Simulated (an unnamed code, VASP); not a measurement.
## ZnGa2O4: VASP beside the unnamed code

Aim: how closely do two programs agree when they are given the same cell, functional and k mesh? The cell is taken from a series of runs on this material, whose earlier steps may have relaxed or scaled it; both programs get it as it stands.

Main program and level: unnamed code; plane waves, with VASP 6.6.1 beside it; relaxation of cell and atoms at BLYP.

## Step 1: Set-up

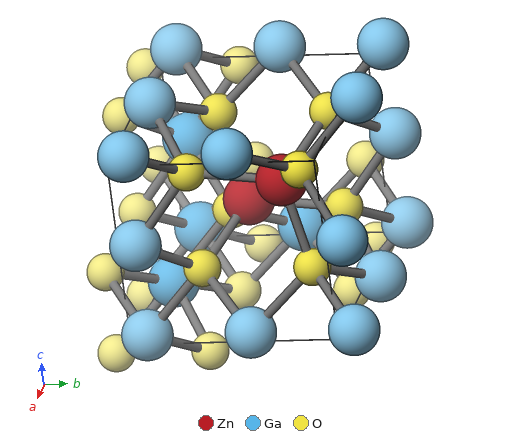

Start, viewed slightly off an axis; zinc red, gallium blue, oxygen yellow. Some periodic images of atoms are drawn too.

## Step 2: unnamed code: relaxation of cell and atoms, BLYP

The unnamed code runs on its default PAW (the set named soft_2) files.

The relaxed volume is the usual yardstick between codes: its relative difference is about their pressure difference at one cell divided by the bulk modulus.

File input.yaml:

```yaml
crystal:
  lattice:
    - [0.0, 4.1711888808, 4.1711888808]
    - [4.1711888808, 0.0, 4.1711888808]
    - [4.1711888808, 4.1711888808, 0.0]
  atoms:
    - { symbol: Zn, position: [0.5, 0.5, 0.5] }
    - { symbol: Zn, position: [0.75, 0.75, 0.75] }
    - { symbol: Ga, position: [0.125, 0.125, 0.625] }
    - { symbol: Ga, position: [0.125, 0.625, 0.125] }
    - { symbol: Ga, position: [0.625, 0.125, 0.125] }
    - { symbol: Ga, position: [0.125, 0.125, 0.125] }
    - { symbol: O, position: [0.88650551, 0.34048347, 0.88650551] }
    - { symbol: O, position: [0.36349449, 0.36349449, 0.90951653] }
    - { symbol: O, position: [0.36349449, 0.36349449, 0.36349449] }
    - { symbol: O, position: [0.90951653, 0.36349449, 0.36349449] }
    - { symbol: O, position: [0.88650551, 0.88650551, 0.88650551] }
    - { symbol: O, position: [0.34048347, 0.88650551, 0.88650551] }
    - { symbol: O, position: [0.36349449, 0.90951653, 0.36349449] }
    - { symbol: O, position: [0.88650551, 0.88650551, 0.34048347] }
kpoints:
  mp_grid: { grid: [4, 4, 4] }
hamiltonian:
  xc: blyp
scf:
  occupations: { method: gaussian, width: 0.02 }
output:
  forces: true
  stress: true
  eigenvalues: true
relax:
  adjacent_minimum: "off"
  f_tol: 0.005
  max_steps: 60
  cell: { stress_tol: 0.03 }
```

Command:

```
$ dft run input.yaml --threads 4 --pin off --max-ram 16384MiB --backend cpu --events-out ev --progress --plain --runs-dir out
```

Numbers of over 12 decimals in the logs are rounded to 6 here.

The program printed:

```text
Engine: dft, aarch64-unknown-linux-gnu
Pseudopotentials: kind: paw
Pseudopotential: Zn, paw, valence charge 12, recommended cutoff 420 eV (normal), Zn.paw
Pseudopotential: Ga, paw, valence charge 13, recommended cutoff 420 eV (normal), Ga.paw
Pseudopotential: O, paw, valence charge 6, recommended cutoff 420 eV (normal), O.paw
Functional definition: BLYP
  parameter beta = 0.0042
  parameter a = 0.04918
  parameter b = 0.132
  parameter c = 0.2533
  parameter d = 0.349
  exchange = b88_x(beta = beta)
  correlation = lyp_c(a = a, b = b, c = c, d = d)
Crystal: 14 atoms, lattice volume = 145.148 Å³
Basis set: ecut = 420 eV, 2741 PW (Γ), exchange–correlation on 80×80×80 points (8 copies of the dense FFT grid, shifted against one another)
Bands: 76, of which v1, the nominal top of the filled ones, is band 62 counted from 1 (61 counted from 0)
Symmetry: 48 space group operations
Space group: Fd-3m (ITA 227), of the structure as read, at distance tolerance 5.3e-5 Å
k-points: 8 of 64
Non-local potential: Zn, projectors of the file, l = 0: 2, l = 1: 2, l = 2: 3, l = 3: 1
Non-local potential: Ga, projectors of the file, l = 0: 2, l = 1: 2, l = 2: 3, l = 3: 1
Non-local potential: O, projectors of the file, l = 0: 2, l = 1: 2, l = 2: 1
PAW form: soft (Blöchl's): semilocal exchange-correlation on the pseudo side does not see the compensation charge
PAW frozen core: Zn, regenerated for the run's functional, and the local potential with it (the file was generated under x = pbe(κ = 0.804, μ = 0.219515), c = pbe(β = 0.066725))
PAW frozen core: Ga, regenerated for the run's functional, and the local potential with it (the file was generated under x = pbe(κ = 0.804, μ = 0.219515), c = pbe(β = 0.066725))
PAW frozen core: O, regenerated for the run's functional, and the local potential with it (the file was generated under x = pbe(κ = 0.804, μ = 0.219515), c = pbe(β = 0.066725))
PAW one-centre angular grid: Zn, 590 points (default); XC on 64 Gauss nodes
PAW one-centre angular grid: Ga, 590 points (default); XC on 64 Gauss nodes
PAW one-centre angular grid: O, 110 points (default); XC on 64 Gauss nodes
Initial density: superposition of atomic densities (neutral atoms: chi_scale 0, normalization atom), corrected by the library's trained network
Initial wavefunctions: pseudopotential atomic-orbital guess
Functional: x = b88, c = lyp
SCF iter   1: F=—  HF=-26387.827973 eV  |F-HF|=—  |Δ(HF+E_count)|=         —  Δρ=1.85e-2  dr2=3.31e-1  ethr=1.77e-3  ⟨swp⟩=6.2  Hψ=2200  notcnv=0  defer=10
preconditioner: auto → Resta (q_TF=auto, 2.658 Å⁻¹)  ε∞=5.2  [insulator: Δε(μ)=2.820 eV  Ē_g=16.753 eV  σ=0.020 eV  W_gap=1.00  n_scr=58 (ndim 8)  ℏωp=34.3 eV  f_vac=0.026  D(μ)=0.00/eV (n_scr^D=0)  ε∞_Penn≈5.2]
SCF iter   2: F=—  HF=-26387.732115 eV  |F-HF|=—  |Δ(HF+E_count)|=   9.59e-2  Δρ=2.18e-3  dr2=6.54e-3  ethr=2.67e-4  ⟨swp⟩=2.0  Hψ=1205  notcnv=0  defer=52
SCF iter   3: F=—  HF=-26387.731676 eV  |F-HF|=—  |Δ(HF+E_count)|=   4.39e-4  Δρ=1.30e-3  dr2=2.06e-3  ethr=5.28e-6  ⟨swp⟩=2.0  Hψ=1046  notcnv=0  defer=52
SCF iter   4: F=—  HF=-26387.732002 eV  |F-HF|=—  |Δ(HF+E_count)|=   3.26e-4  Δρ=7.07e-4  dr2=7.25e-4  ethr=1.66e-6  ⟨swp⟩=2.5  Hψ=1019  notcnv=0  defer=52
SCF iter   5: F=—  HF=-26387.731811 eV  |F-HF|=—  |Δ(HF+E_count)|=   1.91e-4  Δρ=1.46e-4  dr2=1.89e-5  ethr=5.84e-7  ⟨swp⟩=2.0  Hψ=981  notcnv=0  defer=52
SCF iter   6: F=—  HF=-26387.731953 eV  |F-HF|=—  |Δ(HF+E_count)|=   1.42e-4  Δρ=6.90e-5  dr2=3.25e-6  ethr=1.53e-8  ⟨swp⟩=2.1  Hψ=1007  notcnv=0  defer=52
SCF iter   7: F=—  HF=-26387.731959 eV  |F-HF|=—  |Δ(HF+E_count)|=   5.99e-6  Δρ=1.91e-5  dr2=2.79e-7  ethr=2.62e-9  ⟨swp⟩=2.0  Hψ=1045  notcnv=0  defer=52
SCF iter   8: F=-26387.731960 eV  HF=-26387.731960 eV  |F-HF|=8.30e-9  |Δ(HF+E_count)|=   9.88e-8  Δρ=2.58e-6  dr2=6.87e-9  ethr=8.06e-11  ⟨swp⟩=10.5  Hψ=2432  notcnv=0
SCF 1 converged in 8 iterations: F = -26387.731960 eV  dr2 = 6.87e-9
  greatest PAW one-centre occupation: 0.998 electrons in one spin orbital (limit 2), on the Ga atom at site 3 (counted from 0), in its partial waves of l = 2
relax step   1: F+E_penalty+E_count = -26387.73195951 eV  Δ(F+E_penalty+E_count) = +0.000e0 eV  max|allowed force component| = 1.116e-1 eV/Å  Δτ_max = 0.0000 Å  P = +12.545 GPa  Ω = 145.148 Å³  (8 SCF iters, dr2 threshold 1.00e-7 eV, accepted)
[...]
relax step   8: F+E_penalty+E_count = -26388.09605425 eV  Δ(F+E_penalty+E_count) = +1.644e-3 eV  max|allowed force component| = 1.420e-5 eV/Å  Δτ_max = 0.0004 Å  P = +0.003 GPa  Ω = 155.262 Å³  energy of the carried Pulay correction = -4.145e-3 eV  (5 SCF iters, dr2 threshold 3.04e-7 eV, accepted)
[...]
relax step   9: F+E_penalty+E_count = -26388.10237415 eV  Δ(F+E_penalty+E_count) = -6.320e-3 eV  max|allowed force component| = 1.810e-4 eV/Å  Δτ_max = 0.0000 Å  P = +0.019 GPa  Ω = 155.262 Å³  stress off target by 1.86e-2 GPa  SCF on the basis re-selected at this cell (its energy is not comparable with the rows above)  (8 SCF iters)
basis re-selected at this cell: Δ(F+E_penalty+E_count) = -6.320e-3 eV, ΔP = +0.016 GPa vs the last step (what re-selecting the basis moved, of the pressure what is left beyond the Pulay correction that the steps carried, after the strain that the cell walked since its last selection, with what the two solves' SCF thresholds leave and, on support functions, any second-order correction that the steps lacked; it is no m [...]
SCF converged after 8 iterations
Free energy (F): -26388.102374 eV
Harris-Foulkes:  -26388.102374 eV  (|F-HF|=6.91e-11)
Internal energy: -26388.102374 eV  (E = F + TS)
E sigma→0 (E₀):  -26388.102374 eV
Fermi energy:    8.643729 eV
--- Per-component energies (eV) ---
  E_band       = -23.959592
  E_kinetic    = 2126.693984
  E_local      = -13285.029428  (includes V_loc(G=0)·N_el)
  E_nonlocal   = 3342.182354
  E_hartree    = 5832.738706
  E_xc         = -1117.162751
  E_vxc        = -1058.291139  (∫ρ·V_xc dr)
  E_paw        = -13017.774447  (= ΣΔE_a)
  E_vpaw       = -2815.011155  (= ΣTr[D̂ρ^β])
  E_aug_tail   = 0.018221  (compensation charges beyond the density's cutoff)
  E_ewald      = -10269.724349
  E_core_change = -0.044663  (= ΣΔE_core)
  E_smearing   = -0.000000  (= −TS)
  E_closure    = -0.000000  (closes the sum)
  Σ components = -26388.102374   (vs F -26388.102374, Δ=0.00e0)
--- Forces (eV/Å), atoms counted from 1 ---
  atom   1  Zn     0.00000000     0.00000000     0.00000000
  atom   2  Zn    -0.00000000    -0.00000000    -0.00000000
  atom   3  Ga     0.00000000     0.00000000    -0.00000000
  atom   4  Ga    -0.00000000     0.00000000    -0.00000000
  atom   5  Ga    -0.00000000     0.00000000     0.00000000
  atom   6  Ga     0.00000000    -0.00000000     0.00000000
  atom   7  O     -0.00018103     0.00018103    -0.00018103
  atom   8  O      0.00018103     0.00018103    -0.00018103
  atom   9  O     -0.00018103    -0.00018103    -0.00018103
  atom  10  O     -0.00018103     0.00018103     0.00018103
  atom  11  O      0.00018103     0.00018103     0.00018103
  atom  12  O      0.00018103    -0.00018103    -0.00018103
  atom  13  O      0.00018103    -0.00018103     0.00018103
  atom  14  O     -0.00018103    -0.00018103     0.00018103
  max |Σ_I F_I| component: 4.80e-17 eV/Å
--- Stress (GPa, compression-positive) ---
        0.018573      -0.000000      -0.000000
       -0.000000       0.018573      -0.000000
       -0.000000      -0.000000       0.018573
  P = ⅓ Tr σ = 0.0186 GPa (0.186 kbar)
--- Band table (eV; the first three rows and the last of 8) ---
  k-point 0: bands = [... 58 lower, 7.3125, 7.3583, 7.3583, 7.3583, 9.7521, 13.2848, 13.2848, 13.2848, ... 10 higher]
  k-point 1: bands = [... 58 lower, 7.2847, 7.2847, 7.4490, 7.4490, 10.9125, 13.6710, 13.7929, 13.7929, ... 10 higher]
  k-point 2: bands = [... 58 lower, 7.2831, 7.2831, 7.4764, 7.4764, 12.4623, 12.7615, 14.3067, 14.4662, ... 10 higher]
  k-point 7: bands = [... 58 lower, 6.9579, 6.9579, 7.3291, 7.3291, 13.6827, 13.6827, 13.7796, 13.7796, ... 10 higher]
--- Relaxed structure (7 steps of the walk, 6 accepted, 2 SCFs on fresh bases) ---
  F+E_penalty+E_count = -26388.10237415 eV   max|allowed force component| = 1.810e-4 eV/Å   (the final SCF, on the basis selected at the relaxed cell)
  cell:  # Å, volume = 155.2616 Å³
    - [0, 4.265907, 4.265907]
    - [4.265907, 0, 4.265907]
    - [4.265907, 4.265907, 0]
  atoms:
    - { symbol: Zn, position: [0.5, 0.5, 0.5] }
    - { symbol: Zn, position: [0.750000, 0.750000, 0.750000] }
    - { symbol: Ga, position: [0.125, 0.125, 0.625] }
    - { symbol: Ga, position: [0.125, 0.625, 0.125] }
    - { symbol: Ga, position: [0.625, 0.125, 0.125] }
    - { symbol: Ga, position: [0.125, 0.125, 0.125] }
    - { symbol: O, position: [0.886819, 0.339543, 0.886819] }
    - { symbol: O, position: [0.363181, 0.363181, 0.910457] }
    - { symbol: O, position: [0.363181, 0.363181, 0.363181] }
    - { symbol: O, position: [0.910457, 0.363181, 0.363181] }
    - { symbol: O, position: [0.886819, 0.886819, 0.886819] }
    - { symbol: O, position: [0.339543, 0.886819, 0.886819] }
    - { symbol: O, position: [0.363181, 0.910457, 0.363181] }
    - { symbol: O, position: [0.886819, 0.886819, 0.339543] }
```

The job ended after 21 s (4 threads of Arm Neoverse V1, shared host; peak memory 0.67 GiB).

(Continued in part 2 of 2.)

[Lines on the potential files, build, host, timing and source positions are cut from VASP's logs without a mark.]

[Logs are printed without paths, hosts, clocks, repeated set-up lines and the standing remarks that a program may print on its own settings, such as how far it seeks lower states.]

[Hosts, paths, dates, database ids (printed as entryN), source tags and the programs' standing remarks are cut or masked in the printed files.]
